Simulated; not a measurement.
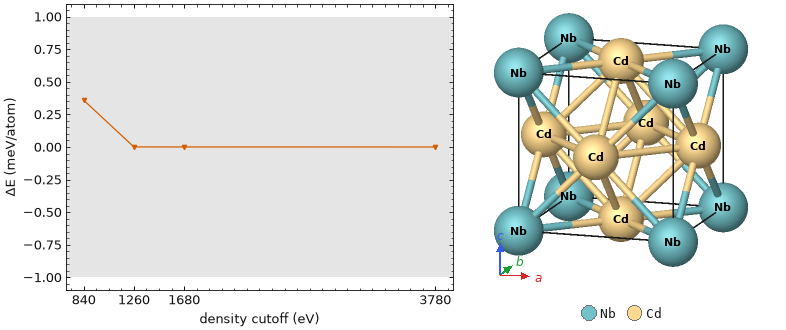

Beside the plot: the structure in its conventional cell.

One cell, run at 4 values of the density cutoff.
- system: NbCd$_{3}$ (Pm-3m, 4 atoms in the cell)
- method: DFT PBE, scalar-relativistic, plane waves, PAW; cutoff 420 eV, 10×10×10 k-mesh, Gaussian smearing of 0.1 eV
ΔE is the free energy less its value at the largest setting, 3780 eV.
Dashed lines or grey bands mark the tolerance: 1 meV/atom.

**What is enough for the free energy to 1 meV/atom?**

The free energy is within 1 meV/atom of the largest setting's value at every setting shown, 840 eV included. The largest deviation is 0.4 meV/atom.

Timing: 4 timed runs behind this (PBE single point; inputs of 4 atoms) took 3.9 to 6.2 s of wall time each, on 2 threads (processor not recorded). The program was a development build.
